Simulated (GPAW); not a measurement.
# Local fields in the response of PbI₂

PbI₂ in the trigonal space group P3̄m1, with a = 4.555 Å and c = 6.977 Å. The run used LDA in GPAW, with local fields in the random-phase approximation (RPA), on a mesh of 12 × 12 × 12 k-points, with Lorentzian lines of 0.20 eV full width, widened afterwards by a Gaussian of 0.32 eV to dampen the ripples of the k-mesh. The field points across the optic axis.

An outer field makes the electrons answer unevenly within the cell, and that unevenness acts back on them. Leaving it out gives the dashed curve.

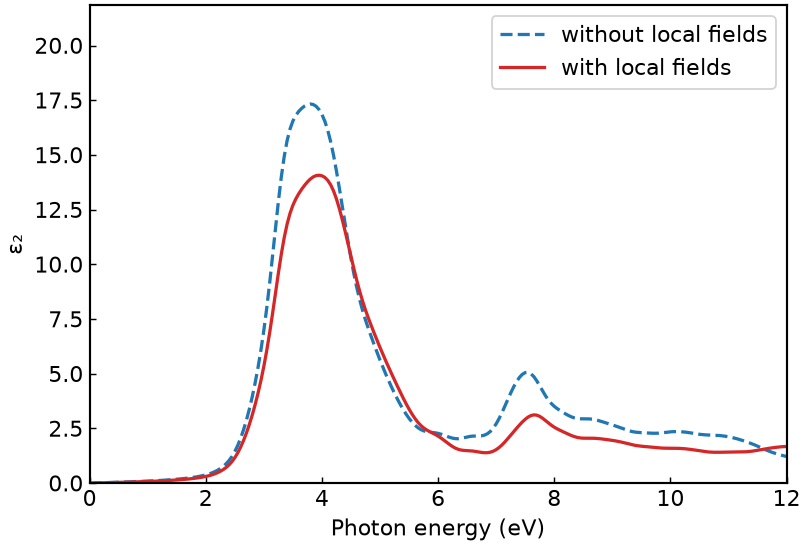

Local fields take the electrons' dielectric constant ε∞ from 7.70 to 6.64, a change of −13.8 %. Over the range shown they shrink the area under ε₂ by 18 %. The tallest peak of ε₂ stays near 4.0 eV while its height goes from 17.3 to 14.1.

Weak waves in the curves can still stem from the k-mesh. Excitons are missing, so measured absorption is stronger near its onset. LDA as a rule gives too small a gap, while the missing spin–orbit coupling, sizeable for Pb and I, as a rule widens it.

Unless a measurement is named, the values are calculated.

Measured cost of this study's runs, whether or not they are used above (GPAW, LDA, PbI2, 3 atoms, cutoff 450 eV), all on 1 thread of Arm Neoverse V2, shared host:

| run | k-mesh | local-field cutoff | wall time |
| --- | --- | --- | --- |
| SCF | 6×6×4 | – | 14 s |
| states at fixed density | 12×12×12 | – | 22 min |
| dielectric function | 12×12×12 | 60 eV | 2.1 min |

Each time is that of one step. Some steps read the files of earlier runs, which need not all be listed here.
